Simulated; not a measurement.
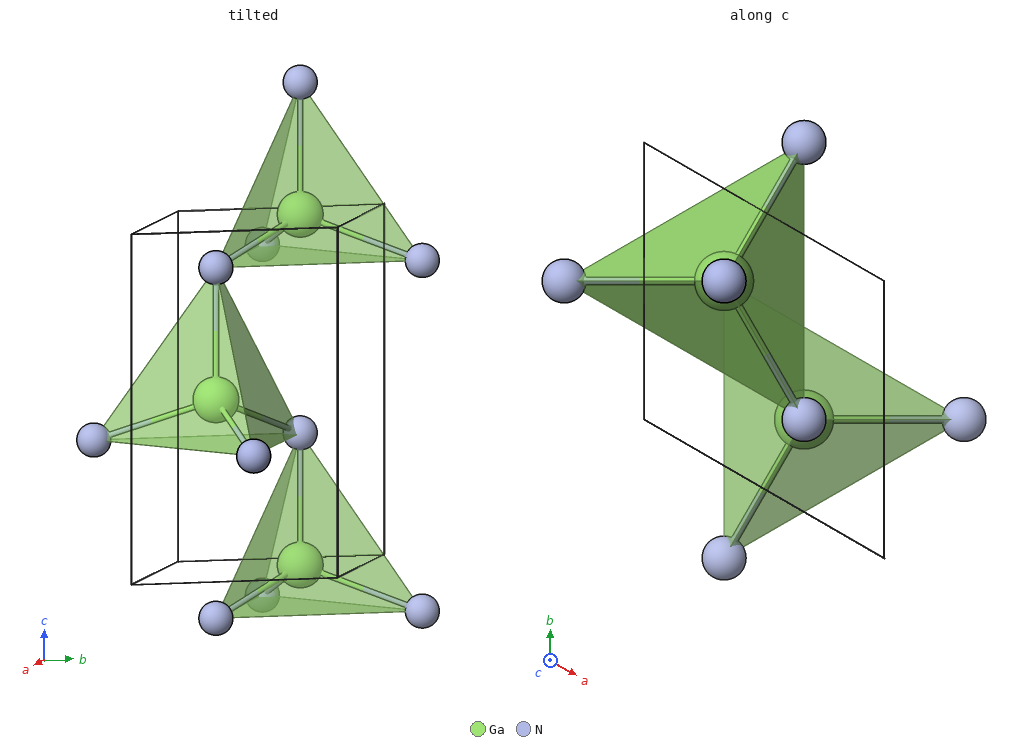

Structure drawing (polyhedral), viewed slightly off an axis and along the c axis. The wireframe shows the conventional unit cell. Some neighbours outside the box are added.

GaN, space group P6_3mc (No. 186), a = 3.18 Å, b = 3.18 Å, c = 5.19 Å, α = 90.00°, β = 90.00°, γ = 120.00°.

Method used: unnamed code, DFT PBEsol, scalar-relativistic, plane waves, PAW. It ran with cutoff 420 eV, k-points about 0.20 Å⁻¹ apart, Gaussian smearing of 0.1 eV, no spin polarisation.

What does the calculation say: metal or gapped?

A semiconductor at this level, with a gap of 1.88 eV.

Which way would the volume go on relaxing?

The computed pressure is 0.0 GPa, close to zero.

The initial geometry was a structure listed in the Materials Project, with elements exchanged, so it need not be a known form of the compound. Earlier steps of the study may have refined or changed the cell and positions. It went into a calculation with the program.

Timing: the run behind this (8 atoms in its input, 2 SCF iterations) took 83 s on one thread of Arm Neoverse V2, with a peak memory of 0.57 GiB. The host was shared, so the time is rough. The program was a development build.
